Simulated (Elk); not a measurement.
**Which kernel shows the exciton? All-electron spectra of CsCaH3 (Pm-3m)**

Can a cheap TDDFT kernel stand in for the Bethe-Salpeter equation in CsCaH3 (Pm-3m)?

Calculated with Elk 11.2.3 (patched build); LDA with a scissors shift, linear response and BSE, all-electron APW+lo.

## Step 1: Starting point

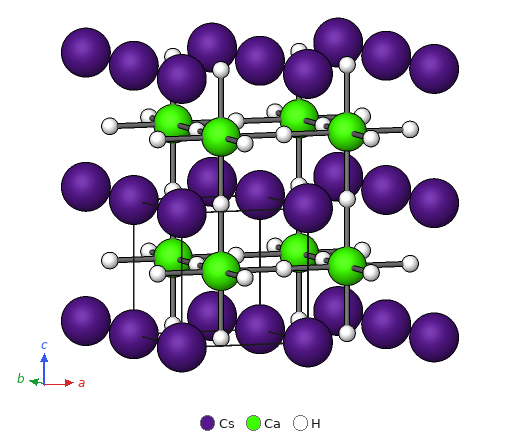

The cell as given, slightly off an axis (caesium purple, calcium green, hydrogen white). 2×2×2 cells are drawn. Some periodic images of atoms are drawn too.

The cell and positions are those that the Materials Project relaxed with its own functionals (PBE, PBE+U or r2SCAN), kept fixed. Spin-orbit coupling is left out unless a step names it.

## Step 2: Ground state

The input, elk.in:

```
tasks
  0

xctype
  3

rgkmax
  8.5

gmaxvr
  18.0

lmaxapw
  10

lmaxo
  8

nxlo
  2

lorbcnd
  .true.

autolinengy
  .true.

tshift
  .false.

ngridk
  4 4 4

swidth
  0.0005

maxscl
  80

sppath
  './'

avec
  8.7327759110 0.0000000000 0.0000000000
  0.0000000000 8.7327759110 0.0000000000
  0.0000000000 0.0000000000 8.7327759110

atoms
  3
  'Cs.in'
  1
  0.0000000000 0.0000000000 0.0000000000
  'Ca.in'
  1
  0.5000000000 0.5000000000 0.5000000000
  'H.in'
  3
  0.5000000000 0.0000000000 0.5000000000
  0.0000000000 0.5000000000 0.5000000000
  0.5000000000 0.5000000000 0.0000000000
```

On the command line:

```sh
OMP_NUM_THREADS=4 elk > log
```

Numbers of over 12 decimals in the logs are rounded to 6 here.

Log:

```text
┌─────────────────────────┐
│ Elk code version 11.2.3 │
└─────────────────────────┘

All units are atomic (Hartree, Bohr, etc.)

┌─────────────────────────────────────────────────┐
│ Ground-state run starting from atomic densities │
└─────────────────────────────────────────────────┘

Lattice vectors :
   8.732775911       0.000000000       0.000000000
   0.000000000       8.732775911       0.000000000
   0.000000000       0.000000000       8.732775911

Reciprocal lattice vectors :
  0.7194946225       0.000000000       0.000000000
   0.000000000      0.7194946225       0.000000000
   0.000000000       0.000000000      0.7194946225

Unit cell volume      :    665.9734995
Brillouin zone volume :   0.3724625884

Muffin-tin inner radius fraction :   0.1000000000E-01

Nuclei treated as point charges

Species : 1 (Cs)
 parameters loaded from : Cs.in
 name : caesium
 nuclear charge    :   -55.00000000
 electronic charge :    55.00000000
 atomic mass :    242271.8146
 muffin-tin radius :    2.800000000
 number of radial points in muffin-tin :    697
 inner part over the whole radius :   0.9860525787E-02
 number on inner part of muffin-tin    :    498
 approximate nuclear radius :   0.9115647269E-04
 number of mesh points to nuclear radius :    252
 atomic positions (lattice), magnetic fields (Cartesian) :
  1 :   0.00000000  0.00000000  0.00000000    0.00000000  0.00000000  0.00000000

Species : 2 (Ca)
 parameters loaded from : Ca.in
 name : calcium
 nuclear charge    :   -20.00000000
 electronic charge :    20.00000000
 atomic mass :    73057.72475
 muffin-tin radius :    2.400000000
 number of radial points in muffin-tin :    497
 inner part over the whole radius :   0.9816249601E-02
 number on inner part of muffin-tin    :    349
 approximate nuclear radius :   0.6614485811E-04
 number of mesh points to nuclear radius :    161
 atomic positions (lattice), magnetic fields (Cartesian) :
  1 :   0.50000000  0.50000000  0.50000000    0.00000000  0.00000000  0.00000000

Species : 3 (H)
 parameters loaded from : H.in
 name : hydrogen
 nuclear charge    :   -1.000000000
 electronic charge :    1.000000000
 atomic mass :    1837.362221
 muffin-tin radius :    1.400000000
 number of radial points in muffin-tin :    197
 inner part over the whole radius :   0.9377970090E-02
 number on inner part of muffin-tin    :    129
 approximate nuclear radius :   0.2766748019E-04
 number of mesh points to nuclear radius :     39
 atomic positions (lattice), magnetic fields (Cartesian) :
  1 :   0.50000000  0.00000000  0.50000000    0.00000000  0.00000000  0.00000000
  2 :   0.00000000  0.50000000  0.50000000    0.00000000  0.00000000  0.00000000
  3 :   0.50000000  0.50000000  0.00000000    0.00000000  0.00000000  0.00000000

Total number of atoms per unit cell :    5
Total muffin-tin volume :    184.3402793
[...]
Hartree                     :      2694.6893549626
 Madelung                    :     -10285.352916657
 xc potential                :     -294.33896179749
 exchange                    :     -215.02117065203
 correlation                 :     -7.051946
 electron entropic           :    -0.11175751451733E-11
 total energy                :     -8465.2512384137

Difference between fixed linearisation and Fermi energies (dlefe) :  -0.1078989245

Density of states at Fermi energy :   0.1999964776E-06
 (states/Hartree/unit cell)

Estimated indirect band gap :   0.1465755866
 from k-point 6 to k-point 6
Estimated direct band gap   :   0.1465755866
 at k-point 6

Charges :
 core                        :    46.00000000
 valence                     :    32.00000000
 interstitial                :    4.485012330
 muffin-tins (core leakage)
  species : 1 (Cs)
   atom 1                    :    52.86504276     (  0.9099692257E-05)
  species : 2 (Ca)
   atom 1                    :    18.09421807     ( -0.3473883421E-05)
  species : 3 (H)
   atom 1                    :   0.8519089454     (   0.000000000    )
   atom 2                    :   0.8519089454     (   0.000000000    )
   atom 3                    :   0.8519089454     (   0.000000000    )
 total in muffin-tins        :    73.51498767
 total calculated charge     :    77.99995340
 total charge                :    78.00000000
 error                       :   0.4660140901E-04

[... loops left out ...]

┌──────────────────┐
│ Loop number : 14 │
└──────────────────┘

Energies :
 Fermi                       :     0.72964653391182E-01
 sum of occupied eigenvalues :     -5175.4113429717
 electron kinetic            :      8971.9473196556
 core electron kinetic       :      8685.6713073481
 Coulomb                     :     -17214.616032423
 Coulomb potential           :     -13852.897319460
 nuclear-nuclear             :     -669.76148965689
 electron-nuclear            :     -19243.933936132
 Hartree                     :      2699.0793933660
 Madelung                    :     -10288.167372693
 xc potential                :     -294.46134316691
 exchange                    :     -215.05011303763
 correlation                 :     -7.050225
 electron entropic           :    -0.11175751451733E-11
 total energy                :     -8464.7690503584

Difference between fixed linearisation and Fermi energies (dlefe) :  -0.1541807332

Density of states at Fermi energy :   0.1999964776E-06
 (states/Hartree/unit cell)

Estimated indirect band gap :   0.1031947682
 from k-point 6 to k-point 6
Estimated direct band gap   :   0.1031947682
 at k-point 6

Charges :
 core                        :    46.00000000
 valence                     :    32.00000000
 interstitial                :    4.653865236
 muffin-tins (core leakage)
  species : 1 (Cs)
   atom 1                    :    53.01835061     (  0.8749061671E-05)
  species : 2 (Ca)
   atom 1                    :    18.14278959     ( -0.3474014470E-05)
  species : 3 (H)
   atom 1                    :   0.7283315211     (   0.000000000    )
   atom 2                    :   0.7283315211     (   0.000000000    )
   atom 3                    :   0.7283315211     (   0.000000000    )
 total in muffin-tins        :    73.34613476
 total calculated charge     :    77.99996224
 total charge                :    78.00000000
 error                       :   0.3775963114E-04

┌──────────────────────────────┐
│ Self-consistent loop stopped │
└──────────────────────────────┘

Wrote STATE.OUT
```

Elapsed: 66 s, on 4 threads of Arm Neoverse V2, shared host; peak memory 0.58 GiB; 3.6 min of CPU time.

Gap 2.81 eV, least direct gap 2.81 eV on this mesh.

## Step 3: TB09 potential

The TB09 potential is fitted to give wider gaps than a GGA at the cost of a density functional; the difference of the two least direct gaps sets the scissors shift.

Edit elk.in of step 2 so:

```diff
@@ -4,3 +4,3 @@
 xctype
-  3
+  100 208 12
 
@@ -18,9 +18,3 @@
 
-nxlo
-  2
-
 lorbcnd
-  .true.
-
-autolinengy
   .true.
@@ -37,3 +31,12 @@
 maxscl
-  80
+  35
+
+mixtype
+  3
+
+epspot
+  1.e-5
+
+epsengy
+  1.0
```

On the command line:

```sh
OMP_NUM_THREADS=4 elk > log
```

Log:

```text
┌─────────────────────────┐
│ Elk code version 11.2.3 │
└─────────────────────────┘

All units are atomic (Hartree, Bohr, etc.)

┌─────────────────────────────────────────────────┐
│ Ground-state run starting from atomic densities │
└─────────────────────────────────────────────────┘

Lattice vectors :
   8.732775911       0.000000000       0.000000000
   0.000000000       8.732775911       0.000000000
   0.000000000       0.000000000       8.732775911

Reciprocal lattice vectors :
  0.7194946225       0.000000000       0.000000000
[...]
atom 1                    :    18.11453074     ( -0.2008514155E-06)
  species : 3 (H)
   atom 1                    :   0.8816233971     (   0.000000000    )
   atom 2                    :   0.8816233971     (   0.000000000    )
   atom 3                    :   0.8816233971     (   0.000000000    )
 total in muffin-tins        :    73.85924206
 total calculated charge     :    77.99994290
 total charge                :    78.00000000
 error                       :   0.5709806240E-04

Tran-Blaha '09 constant c :    1.280346511

┌──────────────────────────────┐
│ Self-consistent loop stopped │
└──────────────────────────────┘

Wrote STATE.OUT
[key lines of the parts left out:]
total energy                :     -8242.1116235912
```

The job ended after 3.2 min (4 threads; peak memory 0.57 GiB).

Gap 4.78 eV, least direct gap 4.78 eV on this mesh. The potential's own target was not met, but the gap had settled. The shift taken is 1.970 eV.

## Step 4: Shifted mesh for spectra

Spectra converge faster on a mesh shifted off the symmetry points, so the states are solved again there.

Edit elk.in of step 3 so:

```diff
@@ -4,3 +4,3 @@
 xctype
-  100 208 12
+  3
 
@@ -18,3 +18,9 @@
 
+nxlo
+  2
+
 lorbcnd
+  .true.
+
+autolinengy
   .true.
@@ -31,12 +37,9 @@
 maxscl
-  35
+  80
 
-mixtype
-  3
+vkloff
+  0.05 0.15 0.25
 
-epspot
-  1.e-5
-
-epsengy
-  1.0
+nempty
+  10
```

On the command line:

```sh
OMP_NUM_THREADS=4 elk > log
```

Log:

```text
┌─────────────────────────┐
│ Elk code version 11.2.3 │
└─────────────────────────┘

All units are atomic (Hartree, Bohr, etc.)

┌─────────────────────────────────────────────────┐
│ Ground-state run starting from atomic densities │
└─────────────────────────────────────────────────┘

Lattice vectors :
   8.732775911       0.000000000       0.000000000
   0.000000000       8.732775911       0.000000000
   0.000000000       0.000000000       8.732775911

Reciprocal lattice vectors :
  0.7194946225       0.000000000       0.000000000
[...]
species : 2 (Ca)
   atom 1                    :    18.14283272     ( -0.3474013130E-05)
  species : 3 (H)
   atom 1                    :   0.7283035732     (   0.000000000    )
   atom 2                    :   0.7283035732     (   0.000000000    )
   atom 3                    :   0.7283035732     (   0.000000000    )
 total in muffin-tins        :    73.34608246
 total calculated charge     :    77.99995960
 total charge                :    78.00000000
 error                       :   0.4040390523E-04

┌──────────────────────────────┐
│ Self-consistent loop stopped │
└──────────────────────────────┘

Wrote STATE.OUT
[key lines of the parts left out:]
total energy                :     -8464.7690625056
```

The job ended after 5.4 min (4 threads; peak memory 0.7 GiB).

Gap 2.91 eV, least direct gap 2.92 eV on this mesh.

## Step 5: Independent particles

The simplest spectrum: a sum over transitions, no local fields.

Edit elk.in of step 4 so:

```diff
@@ -1,3 +1,4 @@
 tasks
-  0
+  120
+  121
 
@@ -33,8 +34,2 @@
 
-swidth
-  0.0005
-
-maxscl
-  80
-
 vkloff
@@ -44,2 +39,20 @@
   10
+
+swidth
+  0.00551
+
+scissor
+  0.07241
+
+gmaxrf
+  2.5
+
+wplot
+  275 100 0
+  0.0 0.5063
+
+optcomp
+  1 1
+  2 2
+  3 3
```

On the command line:

```sh
OMP_NUM_THREADS=4 elk > log
```

Log:

```text
┌─────────────────────────────────┐
│ Elk code version 11.2.3 started │
└─────────────────────────────────┘

┌────────────────────┐
│ Current task : 120 │
└────────────────────┘

Info(genpmat): 1 of 64 k-points
Info(genpmat): 2 of 64 k-points
[... further progress lines ...]

Info(writepmat):
 momentum matrix elements written to file PMAT.OUT

┌────────────────────┐
│ Current task : 121 │
└────────────────────┘
Info(dielectric): 1 of 64 k-points
Info(dielectric): 2 of 64 k-points
[... further progress lines ...]

Info(dielectric):
 dielectric tensor written to EPSILON_ij.OUT
 optical conductivity written to SIGMA_ij.OUT
 for components
  i = 1, j = 1
  i = 2, j = 2
  i = 3, j = 3

┌──────────────────┐
│ Elk code stopped │
└──────────────────┘
```

The job ended after 5.9 s (4 threads; peak memory 0.35 GiB).

ε(0) = 3.19, tallest peak 5.05 at 8.37 eV.

## Step 6: RPA with local fields

Local fields come in through the Hartree kernel.

Edit elk.in of step 5 so:

```diff
@@ -1,4 +1,3 @@
 tasks
-  120
-  121
+  320
 
@@ -47,3 +46,3 @@
 gmaxrf
-  2.5
+  1.5
 
@@ -57,2 +56,5 @@
   3 3
+
+fxctype
+  1
```

On the command line:

```sh
OMP_NUM_THREADS=4 elk > log
```

Log:

```text
┌─────────────────────────────────┐
│ Elk code version 11.2.3 started │
└─────────────────────────────────┘

┌────────────────────┐
│ Current task : 320 │
└────────────────────┘
Info(tddftlr): 1 of 64 k-points
Info(tddftlr): 2 of 64 k-points
[... further progress lines ...]

Info(tddftlr):
 Dielectric tensor written to EPSILON_TDDFT_ij.OUT
 Inverse written to EPSINV_TDDFT_ij.OUT
 Macroscopic part written to EPSM_TDDFT_ij.OUT
 for components
  i = 1, j = 1
  i = 2, j = 2
  i = 3, j = 3

 Faraday angle parameters Δδ and Δβ written to FARADAY.OUT
 MOKE Kerr angle written to KERR_TDDFT.OUT
 Magnetic linear dichroism (MLD) spectrum written to MLD.OUT

 Note that the q-vector is zero and therefore the head of the
 tensor is a 3 × 3 matrix and the wings are 3 × ngrf matrices

┌──────────────────┐
│ Elk code stopped │
└──────────────────┘
```

Elapsed: 37 s, on 4 threads; peak memory 0.42 GiB.

ε(0) = 2.90, tallest peak 5.13 at 8.47 eV.

## Step 7: Bootstrap kernel

The bootstrap kernel is long-ranged and tied to the screening, and can bind an exciton.

Edit elk.in of step 6 so:

```diff
@@ -58,3 +58,3 @@
 fxctype
-  1
+  210
```

On the command line:

```sh
OMP_NUM_THREADS=4 elk > log
```

Log:

```text
┌─────────────────────────────────┐
│ Elk code version 11.2.3 started │
└─────────────────────────────────┘

┌────────────────────┐
│ Current task : 320 │
└────────────────────┘
Info(tddftlr): 1 of 64 k-points
Info(tddftlr): 2 of 64 k-points
[... further progress lines ...]
Info(tddftlr): done 10 bootstrap iterations
 head of matrix v⁻¹⸍² f_xc v⁻¹⸍² :   0.2415015579
  multiplied by -4π gives α :   -3.034798081

Info(tddftlr):
 Dielectric tensor written to EPSILON_TDDFT_ij.OUT
 Inverse written to EPSINV_TDDFT_ij.OUT
 Macroscopic part written to EPSM_TDDFT_ij.OUT
 for components
  i = 1, j = 1
  i = 2, j = 2
  i = 3, j = 3

 Faraday angle parameters Δδ and Δβ written to FARADAY.OUT
 MOKE Kerr angle written to KERR_TDDFT.OUT
 Magnetic linear dichroism (MLD) spectrum written to MLD.OUT

 Note that the q-vector is zero and therefore the head of the
 tensor is a 3 × 3 matrix and the wings are 3 × ngrf matrices

┌──────────────────┐
│ Elk code stopped │
└──────────────────┘
```

Wall time 37 s (4 threads); peak memory 0.42 GiB; 2.3 min of CPU time.

ε(0) = 3.44, tallest peak 6.84 at 6.86 eV.

## Step 8: Adiabatic LDA kernel

A local kernel lacks the 1/q² term that binds excitons in a solid.

Edit elk.in of step 7 so:

```diff
@@ -58,3 +58,3 @@
 fxctype
-  210
+  3
```

On the command line:

```sh
OMP_NUM_THREADS=4 elk > log
```

Log:

```text
┌─────────────────────────────────┐
│ Elk code version 11.2.3 started │
└─────────────────────────────────┘

┌────────────────────┐
│ Current task : 320 │
└────────────────────┘
Info(tddftlr): 1 of 64 k-points
Info(tddftlr): 2 of 64 k-points
[... further progress lines ...]

Info(tddftlr):
 Dielectric tensor written to EPSILON_TDDFT_ij.OUT
 Inverse written to EPSINV_TDDFT_ij.OUT
 Macroscopic part written to EPSM_TDDFT_ij.OUT
 for components
  i = 1, j = 1
  i = 2, j = 2
  i = 3, j = 3

 Faraday angle parameters Δδ and Δβ written to FARADAY.OUT
 MOKE Kerr angle written to KERR_TDDFT.OUT
 Magnetic linear dichroism (MLD) spectrum written to MLD.OUT

 Note that the q-vector is zero and therefore the head of the
 tensor is a 3 × 3 matrix and the wings are 3 × ngrf matrices

┌──────────────────┐
│ Elk code stopped │
└──────────────────┘
```

Wall time 42 s (4 threads); peak memory 0.42 GiB; 2.4 min of CPU time.

ε(0) = 3.07, tallest peak 5.28 at 8.42 eV.

## Step 9: Inverse dielectric matrix

The static inverse dielectric matrix screens the electron-hole attraction in the next steps.

Edit elk.in of step 8 so:

```diff
@@ -1,3 +1,3 @@
 tasks
-  320
+  180
 
@@ -46,3 +46,3 @@
 gmaxrf
-  1.5
+  2.5
 
@@ -56,5 +56,2 @@
   3 3
-
-fxctype
-  3
```

On the command line:

```sh
OMP_NUM_THREADS=4 elk > log
```

Log:

```text
┌─────────────────────────────────┐
│ Elk code version 11.2.3 started │
└─────────────────────────────────┘

┌────────────────────┐
│ Current task : 180 │
└────────────────────┘

Info(epsinv): 1 of 10 q-points
Info(epsinv): 2 of 10 q-points
[... further progress lines ...]

Info(writeepsinv):
 inverse RPA dielectric function, ϵ⁻¹(G,G',q,w), written to EPSINV.OUT

┌──────────────────┐
│ Elk code stopped │
└──────────────────┘
```

It took 14 min on 4 threads; peak memory 0.42 GiB.

## Step 10: BSE

Light makes an electron and a hole together. The Bethe-Salpeter equation adds their screened attraction and their exchange, in a window of bands around the gap.

Edit elk.in of step 9 so:

```diff
@@ -1,3 +1,5 @@
 tasks
-  180
+  185
+  186
+  187
 
@@ -57,2 +59,8 @@
 
+nvbse
+  4
+
+ncbse
+  4
+
 sppath
```

On the command line:

```sh
OMP_NUM_THREADS=4 elk > log
```

Log:

```text
┌─────────────────────────────────┐
│ Elk code version 11.2.3 started │
└─────────────────────────────────┘

┌────────────────────┐
│ Current task : 185 │
└────────────────────┘

Info(writehmlbse): setting up BSE Hamiltonian matrix
Info(hmlxbse): 1 of 64 k-points
Info(hmlxbse): 2 of 64 k-points
[... further progress lines ...]

Info(writehmlbse): BSE Hamiltonian matrix written to HMLBSE.OUT

┌────────────────────┐
│ Current task : 186 │
└────────────────────┘
Info(writeevbse): diagonalising the BSE Hamiltonian matrix

Info(writeevbse):
 BSE eigenvectors and eigenvalues written to EVBSE.OUT
 BSE eigenvalues written to EIGVAL_BSE.OUT

┌────────────────────┐
│ Current task : 187 │
└────────────────────┘

Info(dielectric_bse):
 dielectric tensor written to EPSILON_BSE_ij.OUT
 for components
  i = 1, j = 1
  i = 2, j = 2
  i = 3, j = 3

┌──────────────────┐
│ Elk code stopped │
└──────────────────┘
```

Run time: 3.8 min. Hardware: 4 threads; peak memory 0.47 GiB.

ε(0) = 2.39, tallest peak 5.85 at 4.76 eV; lowest state 4.119 eV.

The ε₂, BSE has structure finer than the step of the table below, so its rows give means over 1 eV, whole bins alone (the curve runs from 0 to 13.7 eV). Peaks (eV: height): 4.2: 4.91, 4.8: 5.85, 6.3: 2.86.

Broadening 0.15 eV; scissors 1.97 eV from TB09; shifted mesh; transition window only; mean of xx, yy and zz. Limits: finite bands, cutoff and mesh; exciton not shown settled in the k mesh. Table of ε₂, BSE by photon energy; means over each step:

| photon energy (eV) | ε₂, BSE |
| --- | --- |
| 1 | 0.0179 |
| 2 | 0.0492 |
| 3 | 0.163 |
| 4 | 2.14 |
| 5 | 3.86 |
| 6 | 2.27 |
| 7 | 1.44 |
| 8 | 0.453 |
| 9 | 0.103 |
| 10 | 0.0682 |
| 11 | 0.405 |
| 12 | 0.512 |
| 13 | 0.357 |

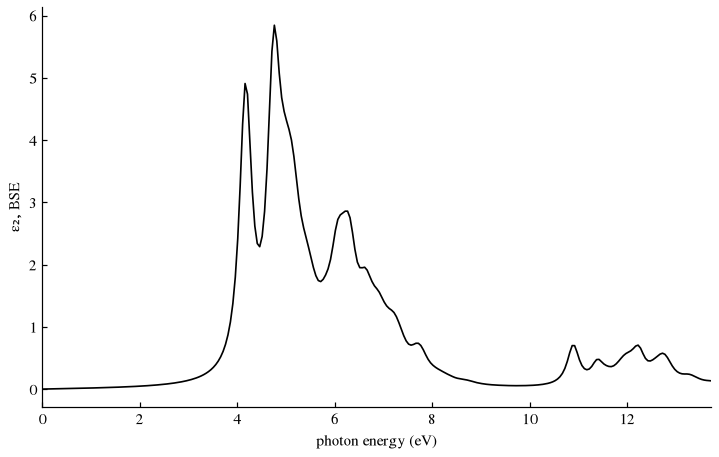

ε₂, BSE, plotted against photon energy.

## Step 11: BSE, triplet (no exchange term)

Edit elk.in of step 10 so:

```diff
@@ -65,2 +65,5 @@
 
+hxbse
+  .false.
+
 sppath
```

On the command line:

```sh
OMP_NUM_THREADS=4 elk > log
```

Log:

```text
┌─────────────────────────────────┐
│ Elk code version 11.2.3 started │
└─────────────────────────────────┘

┌────────────────────┐
│ Current task : 185 │
└────────────────────┘

Info(writehmlbse): setting up BSE Hamiltonian matrix
Info(hmldbse): 1 of 64 k-points
Info(hmldbse): 2 of 64 k-points
[... further progress lines ...]

Info(writehmlbse): BSE Hamiltonian matrix written to HMLBSE.OUT

┌────────────────────┐
│ Current task : 186 │
└────────────────────┘
Info(writeevbse): diagonalising the BSE Hamiltonian matrix

Info(writeevbse):
 BSE eigenvectors and eigenvalues written to EVBSE.OUT
 BSE eigenvalues written to EIGVAL_BSE.OUT

┌────────────────────┐
│ Current task : 187 │
└────────────────────┘

Info(dielectric_bse):
 dielectric tensor written to EPSILON_BSE_ij.OUT
 for components
  i = 1, j = 1
  i = 2, j = 2
  i = 3, j = 3

┌──────────────────┐
│ Elk code stopped │
└──────────────────┘
```

Run time: 2.9 min. Hardware: 4 threads; peak memory 0.41 GiB; 12 min of CPU time.

The lowest triplet lies at 3.976 eV; without spin-orbit coupling triplets are dark, so no spectrum is read.

(Part 1 of 2 ends here.)

[Paths, hosts, dates, memory and timing lines, banners, echoed tables and standing remarks are left out of the program output.]

[Logs are printed without paths, hosts, clocks, repeated set-up lines and the standing remarks that a program may print on its own settings, such as how far it seeks lower states.]

[Runs of the session that timed out or met a known fault of the program may be left out.]

[Hosts, paths, dates, database ids (printed as entryN), source tags and the programs' standing remarks are cut or masked in the printed files.]
